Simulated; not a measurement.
## SbH3: single-point calculation

System: SbH3.
Method: RKS PBE0-D4/def2-TZVPPD.

The input adds 3 ghost centres (basis functions without nuclei or electrons, not drawn) at the places of a partner molecule, so the energy is that in the basis of the pair. The geometry: rigid move from PBE0-D4/def2-TZVP.

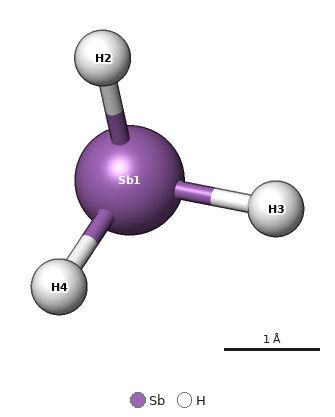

The structure (ball-and-stick view, seen at a tilt; atoms are numbered from 1 in the order of the input). Sticks mark near contacts. Bond lengths as drawn: H–Sb 1.71 Å.

Input:
```yaml
crystal:
  periodic: [false, false, false]
  atoms:
    - {symbol: Sb, position_ang: [-0.087248, 0.037373, 1.275947]}
    - {symbol: H, position_ang: [-0.391689, -1.300598, 2.289489]}
    - {symbol: H, position_ang: [-1.209691, 1.005257, 2.119451]}
    - {symbol: H, position_ang: [1.199114, 0.564303, 2.263691]}
basis:
  gaussian:
    orbitals: "def2-TZVPPD.json"
    ghost_atoms:
      - {symbol: Te, position_ang: [0.279759, 0.494765, -2.435011]}
      - {symbol: H, position_ang: [-0.094206, -1.102469, -2.222086]}
      - {symbol: H, position_ang: [0.352402, 0.270881, -4.079918]}
hamiltonian: {xc: pbe0, dispersion: d4}
```

Run on 4 threads of AMD EPYC, 15 GiB of memory available, shared host.

Launched with:
```bash
dft run in.yaml --threads 4 --pin off --events-out ev --progress --plain --max-ram 9574MiB
```

The program's output:
```
Functional definition: PBE0
  name "PBE0"
  cite "Adamo & Barone, J. Chem. Phys. 110, 6158 (1999) doi:10.1063/1.478522"
  cite "Perdew, Burke & Ernzerhof, Phys. Rev. Lett. 77, 3865 (1996) doi:10.1103/PhysRevLett.77.3865"
  parent pbe
  parameter a = 0.25
  parameter kappa = 0.804
  parameter beta = 0.06672455060314922
  exchange = (1 - a)*pbe_x(kappa = kappa, mu = beta*pi^2/3) + a*exact_x
  correlation = pbe_c(beta = beta)
1094 factors; their error is unknown
mean field evaluation 1: about -6585.6109 eV, gradient 8.3e0 eV
mean field evaluation 2: about -6585.7281 eV, gradient 6.5e0 eV
mean field evaluation 4: about -6585.8215 eV, gradient 2.1e-1 eV
mean field evaluation 8: about -6585.9857 eV, gradient 4.8e-2 eV
mean field -6585.98574595 eV, -242.0305120223 hartree, gradient 4.4e-5 eV, S^2 0.000000; 0 other end points of the search recorded, 0 dependent functions left out
reference -6585.98578012 eV, -242.0305132778 hartree; 13, 13 occupied and 187, 187 virtual orbitals, 1094 factors
Total energy: -6586.02011337 eV, -242.0317750017 hartree
```

Results in brief:

```json
{"quantity": "outcome", "value": "converged"}
{"quantity": "total energy", "value": "−6586.0201 eV"}
{"quantity": "mean-field energy", "value": "−6585.9858 eV"}
{"quantity": "dispersion energy", "value": "−0.0343 eV"}
{"quantity": "SCF solution under orbital rotations", "value": "stable"}
{"quantity": "peak memory", "value": "0.42 GiB"}
```

Timing: the PBE0-D4/def2-TZVPPD run behind this (4 atoms in its input) needed 0.5 s (wall time) on 4 threads of AMD EPYC 9R45. The machine was shared, and the program was a development build.
